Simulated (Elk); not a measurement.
## SrCrO3: magnetism against strain along c

Wanted: the trend of the moments of SrCrO3 with strain along c.

Method: PBEsol; all-electron APW+lo, Dirac cores, scalar-relativistic bands, in Elk 11.2.3 (patched build).

## 1. Starting point

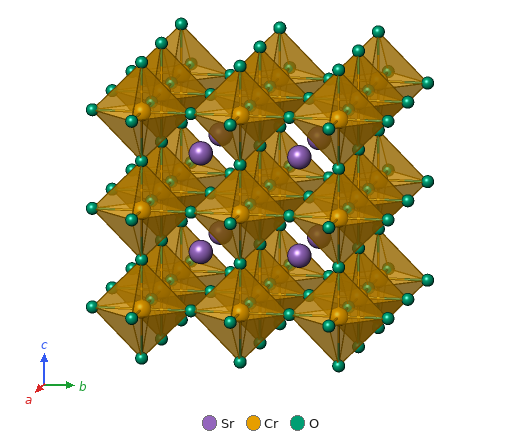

The cell as given, slightly off an axis (strontium purple, chromium orange, oxygen teal). 2×2×2 cells are drawn. Some periodic images of atoms are drawn too.

The cell comes from a database of computed structures and need not be the stable phase.

## 2. Factor 0.94, start ferro +

The series opens at one end, with each start in turn.

Lengths along c scale by the factor. Atoms keep their fractional places. The sphere radii are fixed at values that fit the tightest cell, so that all points share one basis rule.

Moments are seeded by fields in the spheres (the last three columns under atoms), set against the wanted direction and reduced each loop.

The input, elk.in:

```
! muffin-tin radii typed in the species files (bohr): Sr 2.0972, Cr 1.9359, O 1.4519
tasks
  0

xctype
  22

rgkmax
  7.0

nempty
  12

swidth
  0.002

reducebf
  0.6

epsengy
  1e-05

maxscl
  100

lmaxi
  3

spinpol
  .true.

sppath
  './'

avec
  7.35708930730 0.00000000000 0.00000000000
  0.00000000000 7.35708930730 0.00000000000
  0.00000000000 0.00000000000 6.91566394886

atoms
  3
  'Sr.in'
  1
  0.5000000000 0.5000000000 0.5000000000   0.000000 0.000000 0.000000
  'Cr.in'
  1
  0.0000000000 0.0000000000 0.0000000000   0.000000 0.000000 -0.450000
  'O.in'
  3
  0.5000000000 0.0000000000 0.0000000000   0.000000 0.000000 0.000000
  0.0000000000 0.5000000000 0.0000000000   0.000000 0.000000 0.000000
  0.0000000000 0.0000000000 0.5000000000   0.000000 0.000000 0.000000

ngridk
  6 6 6
```

Command:

```sh
$ OMP_NUM_THREADS=4 elk
```

Numbers of over 12 decimals in the logs are rounded to 6 here.

What it wrote:

```text
Warning(gndstate): core states of species 1 leak from the muffin-tin :   0.6154796604E-03

--- INFO.OUT ---
┌─────────────────────────┐
│ Elk code version 11.2.3 │
└─────────────────────────┘

All units are atomic (Hartree, Bohr, etc.)

┌─────────────────────────────────────────────────┐
│ Ground-state run starting from atomic densities │
└─────────────────────────────────────────────────┘

Lattice vectors :
   7.357089307       0.000000000       0.000000000
   0.000000000       7.357089307       0.000000000
   0.000000000       0.000000000       6.915663949

Species : 1 (Sr)
 parameters loaded from : Sr.in
 name : strontium
 nuclear charge    :   -38.00000000
 electronic charge :    38.00000000
 atomic mass :    159721.4892
 muffin-tin radius :    2.097200000
 number of radial points in muffin-tin :   1193
 inner part over the whole radius :   0.9875491513E-02
 number on inner part of muffin-tin    :    842
 approximate nuclear radius :   0.8067967193E-04
 number of mesh points to nuclear radius :    420
 atomic positions (lattice), magnetic fields (Cartesian) :
  1 :   0.00000000  0.00000000  0.00000000    0.00000000  0.00000000  0.00000000

Species : 2 (Cr)
 parameters loaded from : Cr.in
 name : chromium
 nuclear charge    :   -24.00000000
 electronic charge :    24.00000000
 atomic mass :    94783.09202
 muffin-tin radius :    1.935900000
 number of radial points in muffin-tin :    993
 inner part over the whole radius :   0.9874620751E-02
 number on inner part of muffin-tin    :    695
 approximate nuclear radius :   0.6987106690E-04
 number of mesh points to nuclear radius :    333
 atomic positions (lattice), magnetic fields (Cartesian) :
  1 :   0.50000000  0.50000000  0.50000000    0.00000000  0.00000000 -0.45000000

Species : 3 (O)
 parameters loaded from : O.in
 name : oxygen
 nuclear charge    :   -8.000000000
 electronic charge :    8.000000000
 atomic mass :    29165.12205
 muffin-tin radius :    1.451900000
 number of radial points in muffin-tin :    593
 inner part over the whole radius :   0.9893959082E-02
 number on inner part of muffin-tin    :    405
 approximate nuclear radius :   0.5115538663E-04
 number of mesh points to nuclear radius :    175
 atomic positions (lattice), magnetic fields (Cartesian) :
  1 :   0.00000000  0.50000000  0.50000000    0.00000000  0.00000000  0.00000000
  2 :   0.50000000  0.00000000  0.50000000    0.00000000  0.00000000  0.00000000
  3 :   0.50000000  0.50000000  0.00000000    0.00000000  0.00000000  0.00000000

Total number of atoms per unit cell :    5
Total muffin-tin volume :    107.4888376
 ratio of muffin-tin to unit cell volume :   0.2871556916

Spin treatment :
 spin-polarised
 global magnetic field (Cartesian) :    0.000000000       0.000000000       0.000000000
 collinear magnetisation in z-direction

Number of Bravais lattice symmetries :   16
Number of crystal symmetries         :   16
Crystal has inversion symmetry
Real symmetric eigensolver will be used

k-point grid :      6     6     6
k-point offset :    0.000000000       0.000000000       0.000000000
k-point set is reduced with full crystal symmetry group
Total number of k-points :       40

Muffin-tin radius times maximum |G+k| :    7.000000000
 using average radius
Maximum |G+k| for APW functions       :    4.172229640
Maximum (1/2)|G+k|²                   :    8.703750082
Maximum |G| for potential and density :    12.00000000
Constant for pseudocharge density :    6
 order of it for each species :   13  13  13
 order of it for pair densities of each species (exact exchange by exxq0 0: 13) :   13  13   5
Radial integration step length :    1

G-vector grid sizes :     30    30    27
Number of G-vectors :    10839

Maximum angular momentum used for
 APW functions            :    8
 outer part of muffin-tin :    6
 inner part of muffin-tin :    3

Number of empty states         :     60
Total number of valence states :    164
Total number of core states    :     44

Third-order local-orbitals added for an l without core states : T
Total number of local-orbitals :     55

Exchange-correlation functional :     22     0     0
 PBEsol, Phys. Rev. Lett. 100, 136406 (2008)
 gradient requirement :    1
 generalised gradient approximation (GGA)

Smearing type :    3
 Fermi-Dirac
Smearing width :   0.2000000000E-02
Effective electronic temperature (K) :    631.5500496

Mixing type :    3
 Broyden mixing, J. Phys. A: Math. Gen. 17, L317 (1984)

Kohn-Sham potential initialised from atomic data

┌──────────────────────────────┐
│ Self-consistent loop started │
└──────────────────────────────┘

┌─────────────────┐
│ Loop number : 1 │
└─────────────────┘

Energies :
 Fermi                       :     0.334640
 sum of occupied eigenvalues :     -2592.7099587277
 electron kinetic            :      4553.6657852664
 core electron kinetic       :      4361.7346820530
 Coulomb                     :     -8831.2023397039
 Coulomb potential           :     -6922.7631560508
 nuclear-nuclear             :     -633.56271093627
 electron-nuclear            :     -9485.0171849850
 Hartree                     :      1287.3775562174
 Madelung                    :     -5369.8207616785
 xc potential                :     -223.53975624446
 xc effective B-field        :    -0.63952763702152E-01
 external B-field            :      0.000000
 exchange                    :     -171.57271126344
 correlation                 :     -4.365127
 electron entropic           :    -0.78353755564627E-03
 total energy                :     -4453.4751760610
 (external B-field energy excluded from total)

Density of states at Fermi energy :    59.62836875
 (states/Hartree/unit cell)

Estimated indirect band gap :   0.7323877073E-03
 from k-point 7 to k-point 17
Estimated direct band gap   :   0.2821109828E-02
 at k-point 17

Charges :
 core                        :    44.00000000
 valence                     :    42.00000000
 interstitial                :    9.083993179
 muffin-tins (core leakage)
  species : 1 (Sr)
   atom 1                    :    34.92815205     (  0.6293845047E-03)
  species : 2 (Cr)
   atom 1                    :    20.19106727     ( -0.2035795585E-06)
  species : 3 (O)
   atom 1                    :    7.245969279     (  0.4222911554E-06)
   atom 2                    :    7.245969279     (  0.4222911554E-06)
   atom 3                    :    7.304848939     (  0.4236055751E-06)
 total in muffin-tins        :    76.91600682
 total calculated charge     :    85.99916382
 total charge                :    86.00000000
 error                       :   0.8361836043E-03

Moments :
 interstitial                :   0.3866187367
 muffin-tins
  species : 1 (Sr)
   atom 1                    :   0.1203793610E-01
  species : 2 (Cr)
   atom 1                    :    1.459075646
  species : 3 (O)
   atom 1                    :   0.1850298626E-01
   atom 2                    :   0.1850298626E-01
   atom 3                    :   0.1216652298E-01
 total in muffin-tins        :    1.520286078
 total moment                :    1.906904815

[... earlier loops left out ...]

┌──────────────────┐
│ Loop number : 21 │
└──────────────────┘

Energies :
 Fermi                       :     0.328301
 sum of occupied eigenvalues :     -2585.8774681691
 electron kinetic            :      4559.3644639070
 core electron kinetic       :      4361.4421520248
 Coulomb                     :     -8836.4234251148
 Coulomb potential           :     -6914.6623600891
 nuclear-nuclear             :     -633.56271093627
 electron-nuclear            :     -9503.5970271102
 Hartree                     :      1300.7363129316
 Madelung                    :     -5379.0922450703
 xc potential                :     -230.51264719116
 xc effective B-field        :    -0.66924689398355E-01
 external B-field            :      0.000000
 exchange                    :     -171.59052225779
 correlation                 :     -4.387774
 electron entropic           :    -0.12976867845629E-02
 total energy                :     -4453.0385553618
 (external B-field energy excluded from total)

Density of states at Fermi energy :    107.2033559
 (states/Hartree/unit cell)

Estimated indirect band gap :   0.4686215138E-03
 from k-point 24 to k-point 4
Estimated direct band gap   :   0.1568912006E-02
 at k-point 25

Charges :
 core                        :    44.00000000
 valence                     :    42.00000000
 interstitial                :    9.376720787
 muffin-tins (core leakage)
  species : 1 (Sr)
   atom 1                    :    35.03192570     (  0.6154796604E-03)
  species : 2 (Cr)
   atom 1                    :    21.57258713     ( -0.2040959757E-06)
  species : 3 (O)
   atom 1                    :    6.661983556     (  0.4325649448E-06)
   atom 2                    :    6.661983556     (  0.4325649448E-06)
   atom 3                    :    6.694799279     (  0.4358365795E-06)
 total in muffin-tins        :    76.62327921
 total calculated charge     :    85.99925016
 total charge                :    86.00000000
 error                       :   0.7498398956E-03

Moments :
 interstitial                :   0.2020291058
 muffin-tins
  species : 1 (Sr)
   atom 1                    :   0.1374752299E-02
  species : 2 (Cr)
   atom 1                    :    1.586261694
  species : 3 (O)
   atom 1                    :   0.5385618487E-01
   atom 2                    :   0.5385618487E-01
   atom 3                    :  -0.2455929897E-01
 total in muffin-tins        :    1.670789517
 total moment                :    1.872818623

┌──────────────────────────────┐
│ Self-consistent loop stopped │
└──────────────────────────────┘

Warning : core states of species 1 leak from the muffin-tin :   0.6154796604E-03

Wrote STATE.OUT
```

The job ended after 3.1 min (4 threads of Arm Neoverse V2, shared host; peak memory 0.42 GiB).

Spin moment in the muffin-tin sphere by atom:

```
atom  spin moment in the muffin-tin sphere (μB)
 Sr1                                       0.00
 Cr2                                       1.59
  O3                                       0.05
  O4                                       0.05
  O5                                      -0.02
```

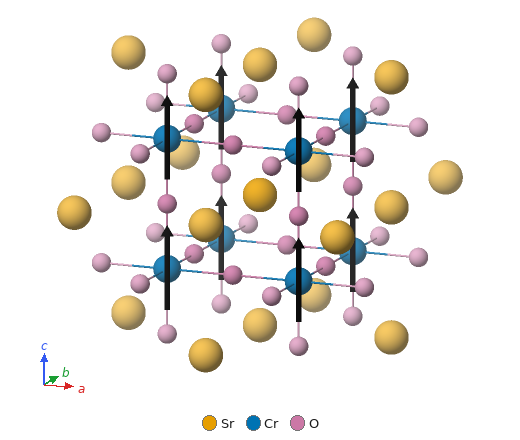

Spin moment in the muffin-tin sphere as arrows, the longest 1.59 μB. Up and down stand for the sign. Arrows give size and sign along the axis of quantisation, drawn up and down the page. Some periodic images of atoms are drawn too.

This step gave:

```yaml
density_of_states_at_the_fermi_level: 3.940 states/eV/cell
moment_between_the_spheres: 0.2020 μB
magnetization: 1.873 μB
final_state: ferromagnetic
```

After 21 cycles the largest moment stands at 1.59 μB.

## 3. Factor 0.94, start no spin polarisation

Edit elk.in of step 2 so:

```diff
@@ -16,5 +16,2 @@
 
-reducebf
-  0.6
-
 epsengy
@@ -27,5 +24,2 @@
   3
-
-spinpol
-  .true.
 
@@ -46,3 +40,3 @@
   1
-  0.0000000000 0.0000000000 0.0000000000   0.000000 0.000000 -0.450000
+  0.0000000000 0.0000000000 0.0000000000   0.000000 0.000000 0.000000
   'O.in'
```

Command:

```sh
$ OMP_NUM_THREADS=4 elk
```

What it wrote:

```text
Warning(gndstate): core states of species 1 leak from the muffin-tin :   0.6153023232E-03

--- INFO.OUT ---
┌─────────────────────────┐
│ Elk code version 11.2.3 │
└─────────────────────────┘

All units are atomic (Hartree, Bohr, etc.)

┌─────────────────────────────────────────────────┐
│ Ground-state run starting from atomic densities │
└─────────────────────────────────────────────────┘

Lattice vectors :
   7.357089307       0.000000000       0.000000000
   0.000000000       7.357089307       0.000000000
[...]
species : 3 (O)
   atom 1                    :    6.653528326     (  0.4318908260E-06)
   atom 2                    :    6.653528326     (  0.4318908260E-06)
   atom 3                    :    6.689063810     (  0.4351917853E-06)
 total in muffin-tins        :    76.60880755
 total calculated charge     :    85.99924206
 total charge                :    86.00000000
 error                       :   0.7579406280E-03

┌──────────────────────────────┐
│ Self-consistent loop stopped │
└──────────────────────────────┘

Warning : core states of species 1 leak from the muffin-tin :   0.6153023232E-03

Wrote STATE.OUT

[key lines of the parts left out:]
total energy                :     -4453.0346888557
```

Elapsed: 31 s, on 4 threads; peak memory 0.18 GiB; 2 min of CPU time.

Numbers from this step:

```yaml
density_of_states_at_the_fermi_level: 4.738 states/eV/cell
final_state: non-magnetic (no spin polarisation)
```

It lies 105 meV a seeded atom over the parallel start.

## 4. Factor 1.06, start ferro +

The other end of the series.

Edit elk.in of step 3 so:

```diff
@@ -16,2 +16,5 @@
 
+reducebf
+  0.6
+
 epsengy
@@ -25,2 +28,5 @@
 
+spinpol
+  .true.
+
 sppath
@@ -31,3 +37,3 @@
   0.00000000000 7.35708930730 0.00000000000
-  0.00000000000 0.00000000000 6.91566394886
+  0.00000000000 0.00000000000 7.79851466574
 
@@ -40,3 +46,3 @@
   1
-  0.0000000000 0.0000000000 0.0000000000   0.000000 0.000000 0.000000
+  0.0000000000 0.0000000000 0.0000000000   0.000000 0.000000 -0.450000
   'O.in'
```

Command:

```sh
$ OMP_NUM_THREADS=4 elk
```

What it wrote:

```text
Warning(gndstate): core states of species 1 leak from the muffin-tin :   0.6130172731E-03

--- INFO.OUT ---
┌─────────────────────────┐
│ Elk code version 11.2.3 │
└─────────────────────────┘

All units are atomic (Hartree, Bohr, etc.)

┌─────────────────────────────────────────────────┐
│ Ground-state run starting from atomic densities │
└─────────────────────────────────────────────────┘

Lattice vectors :
   7.357089307       0.000000000       0.000000000
   0.000000000       7.357089307       0.000000000
[...]
Moments :
 interstitial                :   0.2136742059
 muffin-tins
  species : 1 (Sr)
   atom 1                    :   0.7358718621E-03
  species : 2 (Cr)
   atom 1                    :    1.783900676
  species : 3 (O)
   atom 1                    :  -0.1871688708E-01
   atom 2                    :  -0.1871688708E-01
   atom 3                    :   0.3809002551E-01
 total in muffin-tins        :    1.785292799
 total moment                :    1.998967005

┌──────────────────────────────┐
│ Self-consistent loop stopped │
└──────────────────────────────┘

Warning : core states of species 1 leak from the muffin-tin :   0.6130172731E-03

Wrote STATE.OUT

[key lines of the parts left out:]
total energy                :     -4453.0201698429
```

Run time: 3.1 min. Hardware: 4 threads; peak memory 0.43 GiB; 12 min of CPU time.

This step gave:

```
density of states at the Fermi level : 3.875 states/eV/cell
moment between the spheres           : 0.2137 μB
magnetization                        : 1.999 μB
final state                          : ferromagnetic
largest moment                       : 1.784 μB
```

After 21 cycles the largest moment stands at 1.78 μB.

## 5. All points

Table of largest sphere moment, ferro + by c axis:

```
c axis (factor)  largest sphere moment, ferro + (μB)
         0.9400                                 1.59
         0.9700                                 1.66
         1.0000                                 1.73
         1.0300                                 1.76
         1.0600                                 1.78
```

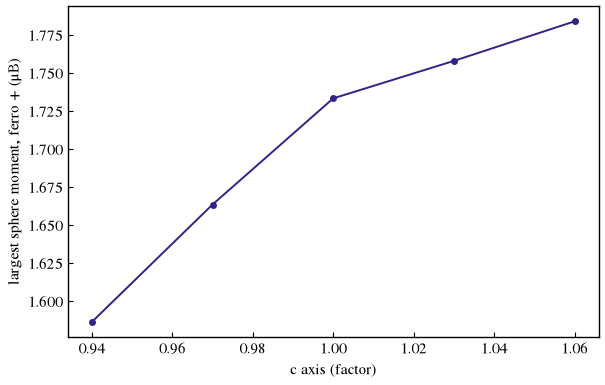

Largest sphere moment, ferro + against c axis.

The energy less that of the parallel start, no spin polarisation by c axis:

```
c axis (factor)  energy less that of the parallel start, no spin polarisation (meV a seeded atom)
         0.9400                                                                               105
         0.9700                                                                               146
         1.0000                                                                               192
         1.0300                                                                               223
         1.0600                                                                               247
```

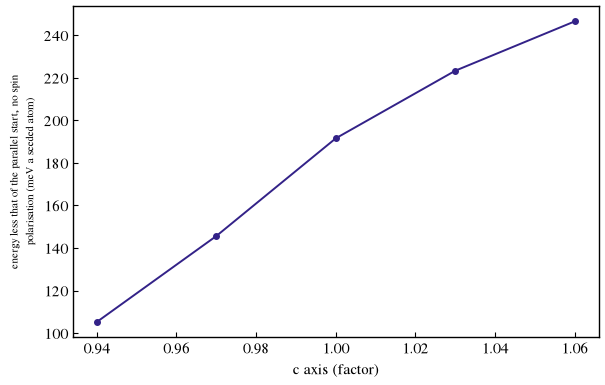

Energy less that of the parallel start, no spin polarisation, plotted against c axis.

## 6. What came out

```json
{
 "moment, parallel start": "1.59 to 1.78 μB",
 "states met from spin-polarised starts": "ferromagnetic"
}
```

What this shows: The moment of the parallel start goes from 1.59 μB at 0.94 to 1.78 μB at 1.06. The spinless run goes from 105 to 247 meV a seeded atom against the parallel start. With a GGA and lmaxo under 10 this build's totals carry angular errors that reach some ten meV an atom in oxides, so smaller differences are in doubt.

[Logs and program files are shortened in this print: banners, set-up blocks, solver, clock and traceback lines can be left out without a mark of their own.]

[Logs are printed without paths, hosts, clocks, repeated set-up lines and the standing remarks that a program may print on its own settings, such as how far it seeks lower states.]

[Hosts, paths, dates, database ids (printed as entryN), source tags and the programs' standing remarks are cut or masked in the printed files.]

[Where a cell is said to come from a database of computed structures, the database is the Materials Project.]
